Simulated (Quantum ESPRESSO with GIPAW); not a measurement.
# ¹⁹F powder pattern of SrMgF₄ at rest

SrMgF₄, orthorhombic, space group Cmcm (No. 63). Shieldings were computed by the GIPAW method with PBEsol in Quantum ESPRESSO, after the atoms had been relaxed in the given cell. A straight line, fitted to 14 measured shifts of other solids with a scatter of 7.1 ppm, turns shielding into shift; the zero is CFCl₃. The plot shows what one of the F sites, F(3), would give in a powder that doesn't spin, from the shielding tensor alone; couplings to other nuclei are left out, and 1.0 ppm of broadening is added. The tensor is scaled by the slope of the line, as the shift is.

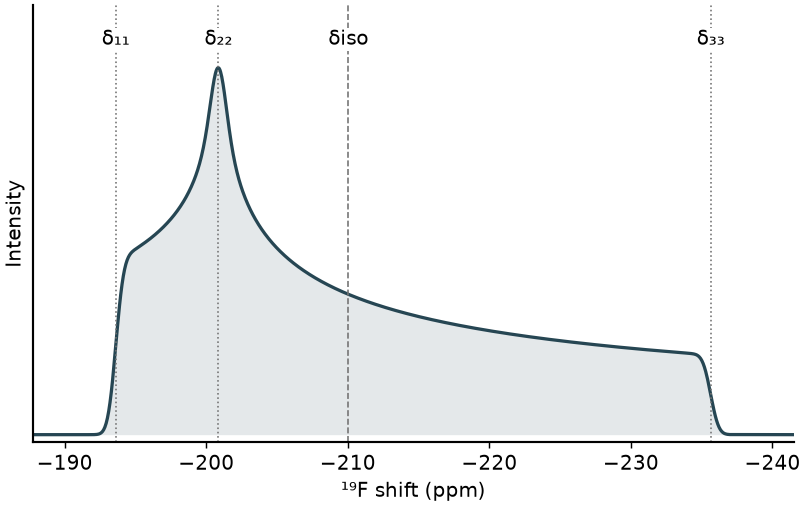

F(3) has two Mg at 1.92 Å. The pattern's two ends give δ₁₁ = −193.6 ppm and δ₃₃ = −235.6 ppm, its peak δ₂₂ = −200.9 ppm. The span is 42.0 ppm. Fast spinning at the magic angle would gather all this into one line at the mean, −210.0 ppm. The run says nothing on whether this crystal structure is the stable one.

Wall times in the study that this comes from, which may hold more runs than are used here (PBEsol, SrMgF4, 12 atoms, k-mesh 4×4×3, cutoff 65 Ry), all on 4 MPI ranks of Arm Neoverse V2, shared host:

| program | run | wall time |
| --- | --- | --- |
| Quantum ESPRESSO's pw.x | SCF | 71 s |
| Quantum ESPRESSO's gipaw.x | NMR shieldings | 24 min |

Each time is that of one step. Some steps read the files of earlier runs, which need not all be listed here.

[This study's Quantum ESPRESSO runs used a patched development version (8.0dev).]
